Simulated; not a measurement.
# Atomic motion in the optical modes of La₂O₃

La₂O₃ in the trigonal space group P3̄m1, a = 3.941 Å and c = 6.188 Å. The arrows show how the atoms move in three of the vibrations at the zone centre; half a period later all arrows turn round. Modes computed with PBE by linear response, at the computed lattice constants.

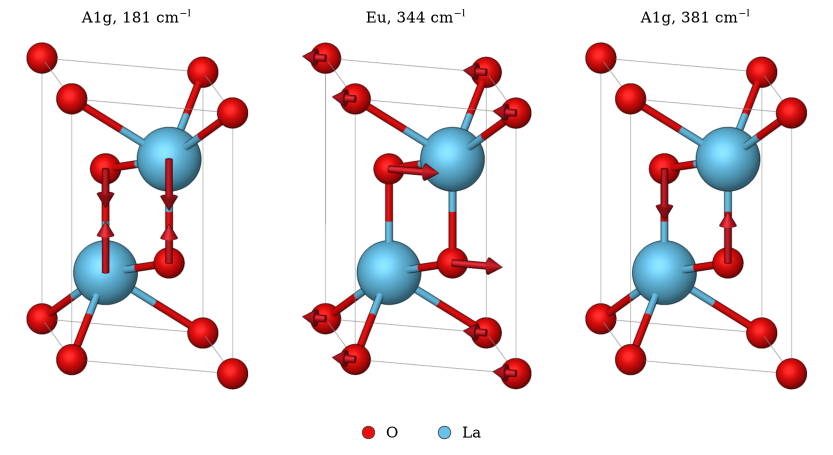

The A1g mode at 181 cm⁻¹: La has 94 % of the kinetic energy. It is seen in Raman scattering. The Eu mode at 344 cm⁻¹ is twofold, so the motion can also point elsewhere; in it O has 94 % of the kinetic energy. It absorbs infrared light. The A1g mode at 381 cm⁻¹: O has 94 % of the kinetic energy. It is seen in Raman scattering. For polar vibrations these are the transverse frequencies; the longitudinal partner, which the crystal's own electric field lifts, lies higher.

Cost of the run (DFPT phonons and Raman tensors, PBE, La2O3, 5 atoms, k-mesh 9×9×4, cutoff 420 eV): 3.3 min of wall time on 4 threads of Intel Xeon 6975P-C (Granite Rapids), shared host.
